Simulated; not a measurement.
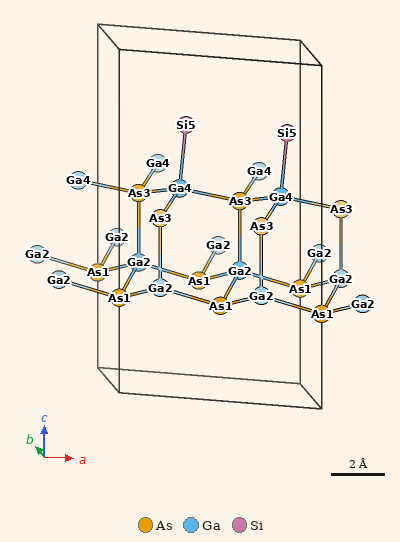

**Figure 1.** The input geometry (ball-and-stick view of the 2 × 1 repeat of the cell, with the vacuum cut short, seen slightly off an axis; neighbours outside the cell are drawn fainter; atoms are numbered from 1 in the order of the input). An atom can appear more than once, as a periodic image. Near neighbours in the periodic cell (some may lie outside the picture): As has 3 Ga at 2.49 Å; Ga has 4 As at 2.49 to 2.73 Å; As has 4 Ga at 2.42 to 2.73 Å; Ga has 3 As at 2.42 Å and 1 Si at 2.44 Å; Si has 1 Ga at 2.44 Å.

# Geometry relaxation of Ga2SiAs2 (part 1 of 3)

The run: geometry relaxation of Ga2SiAs2 (slab, 5 atoms in the cell). Method and program: DFT PBE, scalar-relativistic, plane waves, PAW, PAW set soft_1, spin-polarised.

The structure derives from an entry of the Crystallography Open Database. The input holds or restrains some coordinates. Forces given for the steps count only the free coordinates. Figures and captions count atoms from 1; the log counts them from 0 in places.

Log
```
Engine: dft, aarch64-unknown-linux-gnu
Pseudopotentials: kind: paw
Pseudopotential: As, paw, valence charge 15, recommended cutoff 420 eV (normal), [file]
Pseudopotential: Ga, paw, valence charge 13, recommended cutoff 420 eV (normal), [file]
Pseudopotential: Si, paw, valence charge 4, recommended cutoff 420 eV (normal), [file]
Functional definition: PBE
  parameter kappa = 0.804
  parameter beta = 0.06672455060314922
  exchange = pbe_x(kappa = kappa, mu = beta*pi^2/3)
  correlation = pbe_c(beta = beta)
Crystal: 5 atoms, lattice volume = 281.225 Å³
Basis set: ecut = 420 eV, 5501 PW (Γ), exchange–correlation on 60×60×270 points (8 copies of the dense FFT grid, shifted against one another)
Bands: 38, of which v1, the nominal top of the filled ones, is band 30 counted from 1 (29 counted from 0)
Symmetry: 2 space group operations
k-points: 25 of 81 (time reversal used)
Non-local potential: As, projectors of the file, l = 0: 2, l = 1: 2, l = 2: 3, l = 3: 1
Non-local potential: Ga, projectors of the file, l = 0: 2, l = 1: 2, l = 2: 3, l = 3: 1
Non-local potential: Si, projectors of the file, l = 0: 2, l = 1: 2, l = 2: 1
PAW form: soft (Blöchl's): semilocal exchange-correlation on the pseudo side does not see the compensation charge
PAW one-centre angular grid: As, 590 points (default); XC on 64 Gauss nodes
PAW one-centre angular grid: Ga, 590 points (default); XC on 64 Gauss nodes
PAW one-centre angular grid: Si, 110 points (default); XC on 64 Gauss nodes
Initial density: superposition of atomic densities (neutral atoms: chi_scale 0, normalization atom)
Starting moments: Σ|m| = 2 μB on 1 of 5 sites
Initial wavefunctions: pseudopotential atomic-orbital guess
Functional: x = pbe(κ = 0.804, μ = 0.2195149727645171), c = pbe(β = 0.06672455060314922)
SCF iter   1: F=—  HF=-17911.953877 eV  |F-HF|=—  |Δ(HF+E_count)|=         —  Δρ=1.53e-2 (↑1.53e-2 ↓1.12e-2)  dr2=6.41e0  dr2_m=1.30e-1  M=1.245 μB ∫|m|=1.252 μB  β_m=0.30  ethr=3.10e-3  p=0.000 e·Å  D=3.12e-6 V/Å  ΔV_dip=-0.00 eV  dr2_dipole=3.01e0  V_vac-E_F(+/−)=5.66/5.66 eV  ⟨swp⟩=7.2  Hψ=8727  notcnv=0  defer=1
efield: sawtooth ramp at fractional position 0.8482 (placed from the atoms, in the widest stretch of the axis that holds none; the zero of the levels goes with the place), width 0.0400; the density the first Hamiltonian is built on has a dipole p = 0.000 e·Å; the dipole correction subtracts the counter field D = 3.12e-6 V/Å, which shifts the + side's vacuum level by -0.00 eV against the − side's; the planar-averaged density in the ramp window peaks in size at 7.2e-6 e/Å³
preconditioner: auto → LDOS  [metal: Δε(μ)=0.032 eV  Ē_g=12.915 eV  σ=0.050 eV  W_gap=0.34  n_scr=54 (ndim 8)  ℏωp=14.0 eV  f_vac=0.496  D(μ)=3.41/eV (n_scr^D=8)]
spin=Collinear: LDOS preconditioning applied to the charge; magnetization (m = ρ↑ − ρ↓) channel mixes plain (no charge-response kernel on spin).
SCF iter   2: F=—  HF=-17911.751415 eV  |F-HF|=—  |Δ(HF+E_count)|=   2.02e-1  Δρ=1.13e-2 (↑1.13e-2 ↓8.43e-3)  dr2=3.65e0  dr2_m=8.55e-2  M=1.010 μB ∫|m|=1.021 μB  β_m=0.30  ethr=3.10e-3  p=0.009 e·Å  D=5.72e-3 V/Å  ΔV_dip=-0.11 eV  dr2_dipole=1.81e0  V_vac-E_F(+/−)=5.56/5.67 eV  ⟨swp⟩=2.0  Hψ=2519  notcnv=0  defer=154  κ⁻¹=1.0e0(r=1)
SCF iter   3: F=—  HF=-17911.630187 eV  |F-HF|=—  |Δ(HF+E_count)|=   1.21e-1  Δρ=6.13e-3 (↑5.77e-3 ↓6.13e-3)  dr2=9.37e-1  dr2_m=5.48e-2  M=0.709 μB ∫|m|=0.806 μB  β_m=0.30  ethr=3.10e-3  p=0.040 e·Å  D=2.55e-2 V/Å  ΔV_dip=-0.50 eV  dr2_dipole=3.28e-1  V_vac-E_F(+/−)=5.02/5.52 eV  ⟨swp⟩=3.1  Hψ=2419  notcnv=0  defer=154  κ⁻¹=3.9e-3(r=2)
SCF iter   4: F=—  HF=-17911.638237 eV  |F-HF|=—  |Δ(HF+E_count)|=   8.05e-3  Δρ=4.72e-3 (↑4.72e-3 ↓3.61e-3)  dr2=2.44e-1  dr2_m=3.64e-2  M=0.608 μB ∫|m|=0.701 μB  β_m=0.30  ethr=1.56e-3  p=0.033 e·Å  D=2.12e-2 V/Å  ΔV_dip=-0.42 eV  dr2_dipole=1.20e-1  V_vac-E_F(+/−)=5.17/5.58 eV  ⟨swp⟩=2.1  Hψ=2528  notcnv=0  defer=152  κ⁻¹=2.0e-3(r=3)
SCF iter   5: F=—  HF=-17911.665621 eV  |F-HF|=—  |Δ(HF+E_count)|=   2.74e-2  Δρ=3.23e-3 (↑3.23e-3 ↓2.91e-3)  dr2=1.07e-2  dr2_m=2.29e-2  M=0.546 μB ∫|m|=0.635 μB  β_m=0.30  ethr=4.06e-4  p=0.044 e·Å  D=2.86e-2 V/Å  ΔV_dip=-0.56 eV  dr2_dipole=2.75e-3  V_vac-E_F(+/−)=4.96/5.52 eV  ⟨swp⟩=2.1  Hψ=2045  notcnv=0  defer=152  κ⁻¹=1.5e-4(r=4)
SCF iter   6: F=—  HF=-17911.689739 eV  |F-HF|=—  |Δ(HF+E_count)|=   2.41e-2  Δρ=2.50e-3 (↑2.50e-3 ↓2.42e-3)  dr2=3.49e-3  dr2_m=1.49e-2  M=0.497 μB ∫|m|=0.579 μB  β_m=0.30  ethr=1.78e-5  p=0.047 e·Å  D=3.05e-2 V/Å  ΔV_dip=-0.60 eV  dr2_dipole=1.67e-4  V_vac-E_F(+/−)=4.90/5.50 eV  ⟨swp⟩=2.3  Hψ=2534  notcnv=0  defer=152  κ⁻¹=6.0e-5(r=5)
SCF iter   7: F=—  HF=-17911.706356 eV  |F-HF|=—  |Δ(HF+E_count)|=   1.66e-2  Δρ=2.00e-3 (↑2.00e-3 ↓1.92e-3)  dr2=8.69e-4  dr2_m=9.80e-3  M=0.454 μB ∫|m|=0.530 μB  β_m=0.30  ethr=5.82e-6  p=0.049 e·Å  D=3.13e-2 V/Å  ΔV_dip=-0.62 eV  dr2_dipole=1.74e-4  V_vac-E_F(+/−)=4.88/5.50 eV  ⟨swp⟩=2.0  Hψ=2833  notcnv=0  defer=152  κ⁻¹=5.2e-6(r=6)
SCF iter   8: F=—  HF=-17911.717405 eV  |F-HF|=—  |Δ(HF+E_count)|=   1.10e-2  Δρ=1.63e-3 (↑1.57e-3 ↓1.63e-3)  dr2=1.38e-3  dr2_m=6.55e-3  M=0.417 μB ∫|m|=0.485 μB  β_m=0.30  ethr=1.45e-6  p=0.050 e·Å  D=3.22e-2 V/Å  ΔV_dip=-0.63 eV  dr2_dipole=7.63e-4  V_vac-E_F(+/−)=4.85/5.49 eV  ⟨swp⟩=2.0  Hψ=2769  notcnv=0  defer=152  κ⁻¹=1.2e-6(r=7)
SCF iter   9: F=—  HF=-17911.725028 eV  |F-HF|=—  |Δ(HF+E_count)|=   7.62e-3  Δρ=1.36e-3 (↑1.32e-3 ↓1.36e-3)  dr2=8.12e-4  dr2_m=4.64e-3  M=0.378 μB ∫|m|=0.441 μB  β_m=0.81  ethr=1.45e-6  p=0.050 e·Å  D=3.19e-2 V/Å  ΔV_dip=-0.63 eV  dr2_dipole=4.35e-4  V_vac-E_F(+/−)=4.87/5.49 eV  ⟨swp⟩=2.0  Hψ=2218  notcnv=0  defer=151
Mixer restart at iter 9: flushing history
spin-set hold released at iteration 9 (site moments contracting): the magnetisation degrees of freedom join the quasi-Newton model from the next iteration; the mixer history was flushed
SCF iter  10: F=—  HF=-17911.738887 eV  |F-HF|=—  |Δ(HF+E_count)|=   1.39e-2  Δρ=9.50e-4 (↑8.30e-4 ↓9.50e-4)  dr2=3.77e-3  dr2_m=1.98e-3  M=0.269 μB ∫|m|=0.324 μB  β_m=0.62  ethr=1.35e-6  p=0.049 e·Å  D=3.18e-2 V/Å  ΔV_dip=-0.63 eV  dr2_dipole=2.04e-3  V_vac-E_F(+/−)=4.87/5.50 eV  ⟨swp⟩=2.0  Hψ=2212  notcnv=0  defer=151
density mixer auto → msr1: a metal under ldos (density of states about μ 0.82 of a free-electron gas's, 54 screened modes)
SCF iter  11: F=—  HF=-17911.741325 eV  |F-HF|=—  |Δ(HF+E_count)|=   2.44e-3  Δρ=8.16e-4 (↑7.21e-4 ↓8.16e-4)  dr2=2.20e-3  dr2_m=1.49e-3  M=0.243 μB ∫|m|=0.293 μB  β_m=0.81  ethr=1.35e-6  p=0.049 e·Å  D=3.14e-2 V/Å  ΔV_dip=-0.62 eV  dr2_dipole=1.19e-3  V_vac-E_F(+/−)=4.88/5.50 eV  ⟨swp⟩=2.0  Hψ=2269  notcnv=0  defer=151
SCF iter  12: F=—  HF=-17911.750342 eV  |F-HF|=—  |Δ(HF+E_count)|=   9.02e-3  Δρ=3.80e-4 (↑3.80e-4 ↓1.71e-4)  dr2=3.85e-3  dr2_m=1.70e-4  M=0.098 μB ∫|m|=0.119 μB  β_m=0.91  ethr=1.35e-6  p=0.047 e·Å  D=3.01e-2 V/Å  ΔV_dip=-0.59 eV  dr2_dipole=2.32e-3  V_vac-E_F(+/−)=4.90/5.49 eV  ⟨swp⟩=3.0  Hψ=2696  notcnv=0  defer=151
SCF iter  13: F=—  HF=-17911.751210 eV  |F-HF|=—  |Δ(HF+E_count)|=   8.67e-4  Δρ=2.78e-4 (↑2.78e-4 ↓1.30e-4)  dr2=3.06e-3  dr2_m=8.42e-5  M=0.062 μB ∫|m|=0.075 μB  β_m=0.95  ethr=1.35e-6  p=0.047 e·Å  D=3.03e-2 V/Å  ΔV_dip=-0.60 eV  dr2_dipole=1.86e-3  V_vac-E_F(+/−)=4.89/5.49 eV  ⟨swp⟩=2.0  Hψ=2340  notcnv=0  defer=152
SCF iter  14: F=—  HF=-17911.751724 eV  |F-HF|=—  |Δ(HF+E_count)|=   5.15e-4  Δρ=1.39e-4 (↑1.39e-4 ↓8.69e-5)  dr2=1.39e-3  dr2_m=1.24e-5  M=0.015 μB ∫|m|=0.020 μB  β_m=0.80  ethr=1.35e-6  p=0.048 e·Å  D=3.07e-2 V/Å  ΔV_dip=-0.60 eV  dr2_dipole=8.28e-4  V_vac-E_F(+/−)=4.89/5.49 eV  ⟨swp⟩=2.0  Hψ=2135  notcnv=0  defer=152
SCF iter  15: F=—  HF=-17911.751728 eV  |F-HF|=—  |Δ(HF+E_count)|=   4.23e-6  Δρ=6.29e-5 (↑6.21e-5 ↓6.29e-5)  dr2=4.69e-4  dr2_m=3.57e-6  M=-0.001 μB ∫|m|=0.008 μB  β_m=0.71  ethr=1.35e-6  p=0.048 e·Å  D=3.10e-2 V/Å  ΔV_dip=-0.61 eV  dr2_dipole=2.82e-4  V_vac-E_F(+/−)=4.89/5.50 eV  ⟨swp⟩=2.0  Hψ=2076  notcnv=0  defer=152
SCF iter  16: F=—  HF=-17911.751724 eV  |F-HF|=—  |Δ(HF+E_count)|=   4.54e-6  Δρ=3.17e-5 (↑2.92e-5 ↓3.17e-5)  dr2=9.98e-5  dr2_m=1.18e-6  M=-0.004 μB ∫|m|=0.007 μB  β_m=0.85  ethr=7.81e-7  p=0.049 e·Å  D=3.12e-2 V/Å  ΔV_dip=-0.61 eV  dr2_dipole=6.10e-5  V_vac-E_F(+/−)=4.88/5.50 eV  ⟨swp⟩=1.0  Hψ=1750  notcnv=0  defer=152
SCF iter  17: F=—  HF=-17911.751727 eV  |F-HF|=—  |Δ(HF+E_count)|=   3.54e-6  Δρ=1.44e-5 (↑1.44e-5 ↓1.35e-5)  dr2=4.84e-6  dr2_m=3.97e-7  M=-0.004 μB ∫|m|=0.005 μB  β_m=0.93  ethr=2.60e-8  p=0.049 e·Å  D=3.14e-2 V/Å  ΔV_dip=-0.62 eV  dr2_dipole=2.86e-6  V_vac-E_F(+/−)=4.88/5.50 eV  ⟨swp⟩=20.0  Hψ=16781  notcnv=0
SCF iter  18: F=—  HF=-17911.751730 eV  |F-HF|=—  |Δ(HF+E_count)|=   2.74e-6  Δρ=9.59e-6 (↑9.03e-6 ↓9.59e-6)  dr2=3.15e-7  dr2_m=1.26e-7  M=-0.003 μB ∫|m|=0.004 μB  β_m=0.79  ethr=8.06e-9  p=0.049 e·Å  D=3.14e-2 V/Å  ΔV_dip=-0.62 eV  dr2_dipole=2.05e-8  V_vac-E_F(+/−)=4.88/5.50 eV  ⟨swp⟩=12.4  Hψ=15072  notcnv=0
SCF iter  19: F=—  HF=-17911.751731 eV  |F-HF|=—  |Δ(HF+E_count)|=   8.67e-7  Δρ=4.57e-6 (↑3.62e-6 ↓4.57e-6)  dr2=4.79e-8  dr2_m=3.60e-8  M=-0.002 μB ∫|m|=0.003 μB  β_m=0.79  ethr=5.24e-10  p=0.049 e·Å  D=3.14e-2 V/Å  ΔV_dip=-0.62 eV  dr2_dipole=9.09e-9  V_vac-E_F(+/−)=4.88/5.50 eV  ⟨swp⟩=12.3  Hψ=14364  notcnv=0
SCF iter  20: F=—  HF=-17911.751731 eV  |F-HF|=—  |Δ(HF+E_count)|=   3.40e-7  Δρ=2.30e-6 (↑2.30e-6 ↓2.11e-6)  dr2=1.03e-8  dr2_m=1.12e-8  M=-0.002 μB ∫|m|=0.002 μB  β_m=0.79  ethr=7.98e-11  p=0.049 e·Å  D=3.14e-2 V/Å  ΔV_dip=-0.62 eV  dr2_dipole=2.84e-9  V_vac-E_F(+/−)=4.88/5.50 eV  ⟨swp⟩=11.0  Hψ=13541  notcnv=0
SCF iter  21: F=-17911.751731 eV  HF=-17911.751731 eV  |F-HF|=1.02e-8  |Δ(HF+E_count)|=   8.18e-8  Δρ=1.47e-6 (↑1.47e-6 ↓1.46e-6)  dr2=2.00e-9  dr2_m=5.29e-9  M=-0.001 μB ∫|m|=0.001 μB  ethr=1.72e-11  p=0.049 e·Å  D=3.14e-2 V/Å  ΔV_dip=-0.62 eV  dr2_dipole=3.22e-10  V_vac-E_F(+/−)=4.88/5.50 eV  ⟨swp⟩=9.8  Hψ=11954  notcnv=0
WARN: the starting moments were not kept: the SCF closed with an absolute magnetisation of 1.3e-3 μB, where they sum to 2 μB in size (1 site). That is at most 0.1 of that sum. Measured as dr2_m measures the in/out step, that magnetisation stands 1.0e-7 eV from none, at or under the dr2_threshold of 1.6e-5 eV: it is no larger than a step whose dr2_m would equal this threshold. The system may hold no moment; this SCF shows only that its start led to no more than that. To try another start: raise the starting moments (crystal.atoms[].spin, magnetization.per_species, magnetization.initial_magnetization, or on a non-collinear deck that types none of these the spinor_matrix: blocks that start its atoms; where the total moment is fixed, keep their sum and leave initial_magnetization as it is; typed ones take the place of any that the run laid by itself, positive ones on a crystal's lanthanoids without a Hubbard term where scf.initial_density.shell_occupations: [] is typed) or, if the notice of its spin-set hold's release reads "site moments contracting" or "site moments show no strong build", lengthen the hold (scf.mixing.spin_hold: { on: { confirm: 4 } }). Each may lead to a state that holds a moment. A second SCF, from the converged charge density, with the starting moments and any scf.initial_density.shell_occupations laid on it anew, would have followed, and was not run: the deck does not ask for one (magnetization.retry_lost_moments is false, the default). To let it run, set magnetization.retry_lost_moments: true and run the deck again, where that key's refused combinations let it; where memory then withholds it, that run's warning says so.
SCF 1 converged in 21 iterations: F = -17911.751731 eV  dr2 = 2.00e-9
  greatest PAW one-centre occupation: 0.999 electrons in one spin orbital (limit 2), on the As atom at site 2 (counted from 0), in its partial waves of l = 2
relax step   1: F+E_penalty+E_count = -17911.75173140 eV  Δ(F+E_penalty+E_count) = +0.000e0 eV  max|allowed force component| = 9.014e-2 eV/Å  Δτ_max = 0.0000 Å  (21 SCF iters, dr2 threshold 1.56e-5 eV, accepted)
Initial density: handed on by an earlier stage of this run
Starting moments: Σ|m| = 2 μB on 1 of 5 sites; this step starts from the density that it was given
Initial wavefunctions: those handed on with the density
iter 1 solved again at ethr=1.30e-6 eV; its pass at ethr=3.10e-3 eV (dr2=7.80e-4 eV) is discarded
```

Cost: a run of the PBE relaxation behind this (5 atoms in its input) took 4.9 min of wall time on 2 threads of Arm Neoverse N1, with a peak memory of 0.77 GiB. Launch command: `dft run input.yaml --threads 2 --pin off --max-ram 6144MiB --backend cpu --events-out ev --progress --plain --runs-dir out`. The host was shared with other jobs. The program was a development build.
